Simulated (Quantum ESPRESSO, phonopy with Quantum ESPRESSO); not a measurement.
# BP (F-43m): phonons against volume, part 7 of 8

Aim: how the vibrations of BP shift with volume, and the expansion that follows.

Experimental results on record:
- volume expansion coefficient 9.6 1e-6/K near room temperature (given in “Thermal expansion coefficients of high thermal conducting BAs and BP materials (three times its linear coefficient)”, 2019, arxiv:1906.04101)

Quantum ESPRESSO 7.5; DFT PBE, scalar-relativistic, plane waves, GBRV ultrasoft pseudopotentials.

So far. Step 13 (Ground state at this cell, V/V0 0.985): The run ends at a pressure of 2.51 GPa. Step 14 (Born charges and dielectric tensor): The Born charges sum to zero within 0.0021 e; the rest is removed before use. Acoustic frequencies in this log differ from zero by the error of the sum rule, which ph.x does not impose.

### Step 16. Lattice dynamics at this volume, V/V0 0.985

This step: DFT PBE, scalar-relativistic, plane waves, GBRV ultrasoft pseudopotentials (phonopy with Quantum ESPRESSO 4.10.0 / 7.5).

Elapsed: 13 min, on 8 threads of Arm Neoverse V1, shared host.

Phonopy, LO-TO term from ph.x's tensors. Phonon branches along the path, in cm⁻¹:

```
    point  branch 1  branch 2  branch 3  branch 4  branch 5  branch 6
        Γ         0         0         0       812       812       818
        X       311       311       529       704       704       791
        U       304       401       477       684       718       793
jump to K       304       401       477       684       718       793
        Γ         0         0         0       812       812       818
        L       225       225       509       765       767       767
        W       353       402       453       689       708       789
        X       311       311       529       704       704       791
```

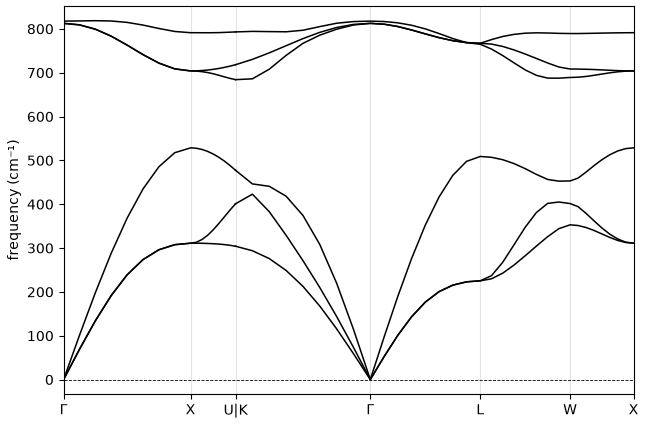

Phonon branches along the path.

No mode is imaginary beyond numerical noise along the path. The highest zone-centre mode (no LO–TO term) moved by +1.5 % for a volume change of -1.5 %.

The time given is that of the 2 pw.x runs on displaced cells behind this step.

### Step 17. Ground state at this cell, V/V0 1.03

A tight ground state at this cell gives the energy of this member; its pressure is the stress at this cutoff, which can carry an offset from the finite basis.

This step: DFT PBE, scalar-relativistic, plane waves, GBRV ultrasoft pseudopotentials (Quantum ESPRESSO 7.5).

System of this step: BP. The structure is cubic, space group F-43m (No. 216). Conventional cell: a = 4.592 Å, b = 4.592 Å, c = 4.592 Å, α = 90.00°, β = 90.00°, γ = 90.00°. Nearest to B lie 4 P at 1.99 Å. P has 4 B at 1.99 Å nearest. Farther neighbours are not listed.

Input file scf.in:

```
 &control
    calculation='scf',
    prefix='x',
    outdir='./tmp',
    pseudo_dir='./pseudo',
    tprnfor=.true.,
    tstress=.true.,
 /
 &system
    ibrav=0,
    nat=2,
    ntyp=2,
    ecutwfc=40.0,
    ecutrho=240.0,
    occupations='fixed',
    nbnd=6,
 /
 &electrons
    conv_thr=1.0d-12,
    mixing_beta=0.7,
    electron_maxstep=100,
 /
ATOMIC_SPECIES
 B      10.8100  B.upf
 P      30.9738  P.upf
CELL_PARAMETERS angstrom
     0.000000000    2.295759394    2.295759394
     2.295759394    0.000000000    2.295759394
     2.295759394    2.295759394    0.000000000
ATOMIC_POSITIONS crystal
 B      0.000000000   0.000000000   0.000000000
 P      0.250000000   0.250000000   0.250000000
K_POINTS automatic
 12 12 12 0 0 0
```

On the command line:

```
$ OMP_NUM_THREADS=1 mpirun -n 8 pw.x -nk 8 -in scf.in > scf.out
```

The log of the run:

```text
[banner, memory and clock lines left out]
Program PWSCF v.7.5

     Message from routine setup:
     using ibrav=0 with symmetry is DISCOURAGED, use correct ibrav instead

     G-vector sticks info

     bravais-lattice index     =            0
     lattice parameter (alat)  =       6.1354  a.u.
     unit-cell volume          =     163.3073 (a.u.)^3
     number of atoms/cell      =            2
     number of atomic types    =            2
     number of electrons       =         8.00
[...]
atom    2 type  2   force =    -0.00000000   -0.00000000   -0.00000000

     Total force =     0.000000     Total SCF correction =     0.000000

     Computing stress (Cartesian axis) and pressure

          total   stress  (Ry/bohr**3)                   (kbar)     P=      -45.19
[...]
0.00000000  -0.00030722   0.00000000            0.00      -45.19        0.00
   0.00000000   0.00000000  -0.00030722            0.00        0.00      -45.19

     XML data file, charge density, pseudopotentials, collected wavefunctions
[key lines of the parts left out:]
!    total energy              =     -21.97275527 Ry
convergence has been achieved in  10 iterations
```

Elapsed: 2 s, on 8 MPI ranks.

The run ends at a pressure of -4.52 GPa.

### Step 18. Born charges and dielectric tensor

In a polar crystal the Born charges and ε∞ give the long-range dipole term that a finite supercell misses. They are those of this k-mesh and were not tested on a denser one; where the gap is small they converge slowly, and the LO modes with them.

Input file ph.in:

```
phonons
 &inputph
    prefix='x',
    outdir='./tmp',
    fildyn='x.dyn',
    tr2_ph=1.0d-18,
    epsil=.true.,
 /
0.000000000 0.000000000 0.000000000
```

scf.in is that of step 17.

On the command line:

```
$ OMP_NUM_THREADS=1 mpirun -n 8 ph.x -nk 8 -in ph.in > ph.out
```

The log of the run:

```text
[banner, memory and clock lines left out]
Program PHONON v.7.5

     ./tmp/x.save/

     IMPORTANT: XC functional enforced from input :
     Exchange-correlation= PBE
                           (   1   4   3   4   0   0   0)
     Any further DFT definition will be discarded
     Please, verify this is what you really want

     G-vector sticks info

     Reading collected, re-writing distributed wavefunctions in ./tmp/

     Number and degeneracy of irreps per q-point
       N         xq(1)         xq(2)         xq(3)   N irreps
[...]
freq (    1) =      -0.455056 [THz] =     -15.179051 [cm-1]
     freq (    2) =      -0.455056 [THz] =     -15.179051 [cm-1]
     freq (    3) =      -0.455056 [THz] =     -15.179051 [cm-1]
     freq (    4) =      23.265882 [THz] =     776.066279 [cm-1]
     freq (    5) =      23.265882 [THz] =     776.066279 [cm-1]
     freq (    6) =      23.265882 [THz] =     776.066279 [cm-1]
 **************************************************************************

     Mode symmetry, T_d (-43m)  point group:

     freq (   1-   3) =        -15.2  [cm-1]   --> T_2  G_15 P_4   I+R
     freq (   4-   6) =        776.1  [cm-1]   --> T_2  G_15 P_4   I+R
```

The job ended after 17 s (8 MPI ranks).

ε∞:

```
9.20 0.00 0.00
0.00 9.20 0.00
0.00 0.00 9.20
```

The Born charges sum to zero within 0.0029 e; the rest is removed before use. Acoustic frequencies in this log differ from zero by the error of the sum rule, which ph.x does not impose.

### Step 19. A displaced supercell

One atom (for the harmonic constants) or a pair of atoms (for the cubic ones) is moved by a few hundredths of an ångström; the forces on all atoms give a column of force constants. The threshold is tight because the forces are small.

System of this step: BP. The cell holds 54 atoms: 27 B and 27 P. Its edges and angles: a = 9.740 Å, b = 9.740 Å, c = 9.740 Å, α = 60.0°, β = 60.0°, γ = 60.0°. It derives from BP, repeated 3×3×3.

Input file disp-00001.in:

```
 &control
    calculation='scf',
    prefix='x',
    outdir='./tmp',
    pseudo_dir='./pseudo',
    tprnfor=.true.,
    disk_io='none',
 /
 &system
    ibrav=0,
    nat=54,
    ntyp=2,
    ecutwfc=40.0,
    ecutrho=240.0,
    occupations='fixed',
    nbnd=110,
 /
 &electrons
    conv_thr=1.0d-11,
    mixing_beta=0.7,
    electron_maxstep=100,
 /
ATOMIC_SPECIES
 B      10.8100  B.upf
 P      30.9738  P.upf
CELL_PARAMETERS angstrom
     0.000000000    6.887278181    6.887278181
     6.887278181    0.000000000    6.887278181
     6.887278181    6.887278181    0.000000000
ATOMIC_POSITIONS crystal
 B      0.002053371   0.000000000   0.000000000
 B      0.333333333   0.000000000   0.000000000
 B      0.666666667   0.000000000   0.000000000
 B      0.000000000   0.333333333   0.000000000
 B      0.333333333   0.333333333   0.000000000
 B      0.666666667   0.333333333   0.000000000
 B      0.000000000   0.666666667   0.000000000
 B      0.333333333   0.666666667   0.000000000
 B      0.666666667   0.666666667   0.000000000
 B      0.000000000   0.000000000   0.333333333
 B      0.333333333   0.000000000   0.333333333
 B      0.666666667   0.000000000   0.333333333
 B      0.000000000   0.333333333   0.333333333
 B      0.333333333   0.333333333   0.333333333
 B      0.666666667   0.333333333   0.333333333
 B      0.000000000   0.666666667   0.333333333
 B      0.333333333   0.666666667   0.333333333
 B      0.666666667   0.666666667   0.333333333
 B      0.000000000   0.000000000   0.666666667
 B      0.333333333   0.000000000   0.666666667
 B      0.666666667   0.000000000   0.666666667
 B      0.000000000   0.333333333   0.666666667
 B      0.333333333   0.333333333   0.666666667
 B      0.666666667   0.333333333   0.666666667
 B      0.000000000   0.666666667   0.666666667
 B      0.333333333   0.666666667   0.666666667
 B      0.666666667   0.666666667   0.666666667
 P      0.083333333   0.083333333   0.083333333
 P      0.416666667   0.083333333   0.083333333
 P      0.750000000   0.083333333   0.083333333
 P      0.083333333   0.416666667   0.083333333
 P      0.416666667   0.416666667   0.083333333
 P      0.750000000   0.416666667   0.083333333
 P      0.083333333   0.750000000   0.083333333
 P      0.416666667   0.750000000   0.083333333
 P      0.750000000   0.750000000   0.083333333
 P      0.083333333   0.083333333   0.416666667
 P      0.416666667   0.083333333   0.416666667
 P      0.750000000   0.083333333   0.416666667
 P      0.083333333   0.416666667   0.416666667
 P      0.416666667   0.416666667   0.416666667
 P      0.750000000   0.416666667   0.416666667
 P      0.083333333   0.750000000   0.416666667
 P      0.416666667   0.750000000   0.416666667
 P      0.750000000   0.750000000   0.416666667
 P      0.083333333   0.083333333   0.750000000
 P      0.416666667   0.083333333   0.750000000
 P      0.750000000   0.083333333   0.750000000
 P      0.083333333   0.416666667   0.750000000
 P      0.416666667   0.416666667   0.750000000
 P      0.750000000   0.416666667   0.750000000
 P      0.083333333   0.750000000   0.750000000
 P      0.416666667   0.750000000   0.750000000
 P      0.750000000   0.750000000   0.750000000
K_POINTS automatic
 3 3 3 0 0 0
```

On the command line:

```
$ OMP_NUM_THREADS=1 mpirun -n 4 pw.x -nk 4 -in disp-00001.in > disp-00001.out
```

The log of the run:

```text
[banner, memory and clock lines left out]
Program PWSCF v.7.5

     Message from routine setup:
     using ibrav=0 with symmetry is DISCOURAGED, use correct ibrav instead

     G-vector sticks info

     bravais-lattice index     =            0
     lattice parameter (alat)  =      18.4061  a.u.
     unit-cell volume          =    4409.2982 (a.u.)^3
     number of atoms/cell      =           54
     number of atomic types    =            2
     number of electrons       =       216.00
[...]
atom    1 type  1   force =    -0.00035681   -0.00977140   -0.00977140
     atom    2 type  1   force =     0.00025848    0.00034694    0.00034694
     atom    3 type  1   force =    -0.00025543    0.00033169    0.00033169
[...]
atom   53 type  2   force =     0.00007803   -0.00001700   -0.00001700
     atom   54 type  2   force =    -0.00000007   -0.00002223   -0.00002223

     Total force =     0.016086     Total SCF correction =     0.000001
     Message from routine punch:
     Nothing written, as per user request (disk_io='none')
[key lines of the parts left out:]
!    total energy              =    -593.26268306 Ry
convergence has been achieved in  20 iterations
```

The job ended after 13 min (4 MPI ranks).

### Step 20. Lattice dynamics at this volume, V/V0 1.03

This step: DFT PBE, scalar-relativistic, plane waves, GBRV ultrasoft pseudopotentials (phonopy with Quantum ESPRESSO 4.10.0 / 7.5).

Wall time 13 min (8 threads).

No mode is imaginary beyond numerical noise along the path. The highest zone-centre mode (no LO–TO term) moved by -3.0 % for a volume change of +3.0 %.

The time given is that of the 2 pw.x runs on displaced cells behind this step.

### Step 21. Ground state at this cell, V/V0 0.97

A tight ground state at this cell gives the energy of this member; its pressure is the stress at this cutoff, which can carry an offset from the finite basis.

This step: DFT PBE, scalar-relativistic, plane waves, GBRV ultrasoft pseudopotentials (Quantum ESPRESSO 7.5).

System of this step: BP. Symmetry: F-43m, No. 216, cubic system. The conventional cell has a = 4.501 Å, b = 4.501 Å, c = 4.501 Å, α = 90.00°, β = 90.00°, γ = 90.00°. B has 4 P at 1.95 Å nearest. P has 4 B at 1.95 Å nearest. Farther neighbours are not listed.

scf.in: that of step 18 with these lines changed.

```diff
@@ -26,5 +26,5 @@
 CELL_PARAMETERS angstrom
-     0.000000000    2.295759394    2.295759394
-     2.295759394    0.000000000    2.295759394
-     2.295759394    2.295759394    0.000000000
+     0.000000000    2.250286803    2.250286803
+     2.250286803    0.000000000    2.250286803
+     2.250286803    2.250286803    0.000000000
 ATOMIC_POSITIONS crystal
```

On the command line:

```
$ OMP_NUM_THREADS=1 mpirun -n 8 pw.x -nk 8 -in scf.in > scf.out
```

The log of the run:

```text
[banner, memory and clock lines left out]
Program PWSCF v.7.5

     Message from routine setup:
     using ibrav=0 with symmetry is DISCOURAGED, use correct ibrav instead

     G-vector sticks info

     bravais-lattice index     =            0
     lattice parameter (alat)  =       6.0138  a.u.
     unit-cell volume          =     153.7943 (a.u.)^3
     number of atoms/cell      =            2
     number of atomic types    =            2
     number of electrons       =         8.00
[...]
atom    2 type  2   force =    -0.00000000    0.00000000   -0.00000000

     Total force =     0.000000     Total SCF correction =     0.000000

     Computing stress (Cartesian axis) and pressure

          total   stress  (Ry/bohr**3)                   (kbar)     P=       52.19
[...]
0.00000000   0.00035479  -0.00000000            0.00       52.19       -0.00
  -0.00000000  -0.00000000   0.00035479           -0.00       -0.00       52.19

     XML data file, charge density, pseudopotentials, collected wavefunctions
[key lines of the parts left out:]
!    total energy              =     -21.97266445 Ry
convergence has been achieved in   9 iterations
```

The job ended after 1.9 s (8 MPI ranks; 15 s of CPU time).

The run ends at a pressure of 5.22 GPa.

### Step 22. Born charges and dielectric tensor

In a polar crystal the Born charges and ε∞ give the long-range dipole term that a finite supercell misses. They are those of this k-mesh and were not tested on a denser one; where the gap is small they converge slowly, and the LO modes with them.

ph.in is that of step 18.

scf.in is that of step 21.

On the command line:

```
$ OMP_NUM_THREADS=1 mpirun -n 8 ph.x -nk 8 -in ph.in > ph.out
```

The log of the run:

```text
[banner, memory and clock lines left out]
Program PHONON v.7.5

     ./tmp/x.save/

     IMPORTANT: XC functional enforced from input :
     Exchange-correlation= PBE
                           (   1   4   3   4   0   0   0)
     Any further DFT definition will be discarded
     Please, verify this is what you really want

     G-vector sticks info

     Reading collected, re-writing distributed wavefunctions in ./tmp/

     Number and degeneracy of irreps per q-point
       N         xq(1)         xq(2)         xq(3)   N irreps
[...]
freq (    1) =       0.609307 [THz] =      20.324285 [cm-1]
     freq (    2) =       0.609307 [THz] =      20.324285 [cm-1]
     freq (    3) =       0.609307 [THz] =      20.324285 [cm-1]
     freq (    4) =      24.738156 [THz] =     825.176051 [cm-1]
     freq (    5) =      24.738156 [THz] =     825.176051 [cm-1]
     freq (    6) =      24.738156 [THz] =     825.176051 [cm-1]
 **************************************************************************

     Mode symmetry, T_d (-43m)  point group:

     freq (   1-   3) =         20.3  [cm-1]   --> T_2  G_15 P_4   I+R
     freq (   4-   6) =        825.2  [cm-1]   --> T_2  G_15 P_4   I+R
```

Elapsed: 17 s, on 8 MPI ranks.

The Born charges sum to zero within 0.0022 e; the rest is removed before use. Acoustic frequencies in this log differ from zero by the error of the sum rule, which ph.x does not impose.

### Step 23. Forces on a displaced cell

One atom (for the harmonic constants) or a pair of atoms (for the cubic ones) is moved by a few hundredths of an ångström; the forces on all atoms give a column of force constants. The threshold is tight because the forces are small.

System of this step: BP. The cell holds 54 atoms: 27 B and 27 P. Cell: a = 9.547 Å, b = 9.547 Å, c = 9.547 Å, α = 60.0°, β = 60.0°, γ = 60.0°. It derives from BP, repeated 3×3×3.

disp-00001.in: that of step 19 with these lines changed.

```diff
@@ -26,7 +26,7 @@
 CELL_PARAMETERS angstrom
-     0.000000000    6.887278181    6.887278181
-     6.887278181    0.000000000    6.887278181
-     6.887278181    6.887278181    0.000000000
+     0.000000000    6.750860408    6.750860408
+     6.750860408    0.000000000    6.750860408
+     6.750860408    6.750860408    0.000000000
 ATOMIC_POSITIONS crystal
- B      0.002053371   0.000000000   0.000000000
+ B      0.002094864   0.000000000   0.000000000
  B      0.333333333   0.000000000   0.000000000
```

On the command line:

```
$ OMP_NUM_THREADS=1 mpirun -n 4 pw.x -nk 4 -in disp-00001.in > disp-00001.out
```

The log of the run:

```text
[banner, memory and clock lines left out]
Program PWSCF v.7.5

     Message from routine setup:
     using ibrav=0 with symmetry is DISCOURAGED, use correct ibrav instead

     G-vector sticks info

     bravais-lattice index     =            0
     lattice parameter (alat)  =      18.0415  a.u.
     unit-cell volume          =    4152.4459 (a.u.)^3
     number of atoms/cell      =           54
     number of atomic types    =            2
     number of electrons       =       216.00
[...]
atom    1 type  1   force =    -0.00043584   -0.01127869   -0.01127869
     atom    2 type  1   force =     0.00029734    0.00041056    0.00041056
     atom    3 type  1   force =    -0.00029464    0.00039361    0.00039361
[...]
atom   53 type  2   force =     0.00008959   -0.00002102   -0.00002102
     atom   54 type  2   force =     0.00000010   -0.00002226   -0.00002226

     Total force =     0.018699     Total SCF correction =     0.000002
     Message from routine punch:
     Nothing written, as per user request (disk_io='none')
[key lines of the parts left out:]
!    total energy              =    -593.26009097 Ry
convergence has been achieved in  17 iterations
```

Wall time 11 min (4 MPI ranks); 46 min of CPU time.

### Step 24. Lattice dynamics at this volume, V/V0 0.97

This step: DFT PBE, scalar-relativistic, plane waves, GBRV ultrasoft pseudopotentials (phonopy with Quantum ESPRESSO 4.10.0 / 7.5).

Run time: 13 min. Hardware: 8 threads.

No mode is imaginary beyond numerical noise along the path. The highest zone-centre mode (no LO–TO term) moved by +3.1 % for a volume change of -3.0 %.

The time given is that of the 2 pw.x runs on displaced cells behind this step.

### Step 25. Ground state at this cell, V/V0 1.05

A tight ground state at this cell gives the energy of this member; its pressure is the stress at this cutoff, which can carry an offset from the finite basis.

This step: DFT PBE, scalar-relativistic, plane waves, GBRV ultrasoft pseudopotentials (Quantum ESPRESSO 7.5).

System of this step: BP. Symmetry: F-43m, No. 216, cubic system. Conventional cell: a = 4.621 Å, b = 4.621 Å, c = 4.621 Å, α = 90.00°, β = 90.00°, γ = 90.00°. Nearest to B lie 4 P at 2.00 Å. Nearest to P lie 4 B at 2.00 Å. Farther neighbours are not listed.

scf.in: that of step 22 with these lines changed.

```diff
@@ -26,5 +26,5 @@
 CELL_PARAMETERS angstrom
-     0.000000000    2.250286803    2.250286803
-     2.250286803    0.000000000    2.250286803
-     2.250286803    2.250286803    0.000000000
+     0.000000000    2.310523525    2.310523525
+     2.310523525    0.000000000    2.310523525
+     2.310523525    2.310523525    0.000000000
 ATOMIC_POSITIONS crystal
```

On the command line:

```
$ OMP_NUM_THREADS=1 mpirun -n 8 pw.x -nk 8 -in scf.in > scf.out
```

The log of the run:

```text
[banner, memory and clock lines left out]
Program PWSCF v.7.5

     Message from routine setup:
     using ibrav=0 with symmetry is DISCOURAGED, use correct ibrav instead

     G-vector sticks info

     bravais-lattice index     =            0
     lattice parameter (alat)  =       6.1748  a.u.
     unit-cell volume          =     166.4784 (a.u.)^3
     number of atoms/cell      =            2
     number of atomic types    =            2
     number of electrons       =         8.00
[...]
atom    2 type  2   force =     0.00000000    0.00000000    0.00000000

     Total force =     0.000000     Total SCF correction =     0.000000

     Computing stress (Cartesian axis) and pressure

          total   stress  (Ry/bohr**3)                   (kbar)     P=      -71.88
[...]
-0.00000000  -0.00048863  -0.00000000           -0.00      -71.88       -0.00
  -0.00000000  -0.00000000  -0.00048863           -0.00       -0.00      -71.88

     XML data file, charge density, pseudopotentials, collected wavefunctions
[key lines of the parts left out:]
!    total energy              =     -21.97149530 Ry
convergence has been achieved in  10 iterations
```

Run time: 1.9 s. Hardware: 8 MPI ranks; 15 s of CPU time.

The run ends at a pressure of -7.19 GPa.

[end of part 7 of 8]

[Logs are printed without paths, hosts, clocks, repeated set-up lines and the standing remarks that a program may print on its own settings, such as how far it seeks lower states.]

[Hosts, paths, dates, database ids (printed as entryN), source tags and the programs' standing remarks are cut or masked in the printed files.]

[A step with changed settings may run another functional than the one named; its input shows which.]

[Of the runs on displaced cells, only some may be shown.]
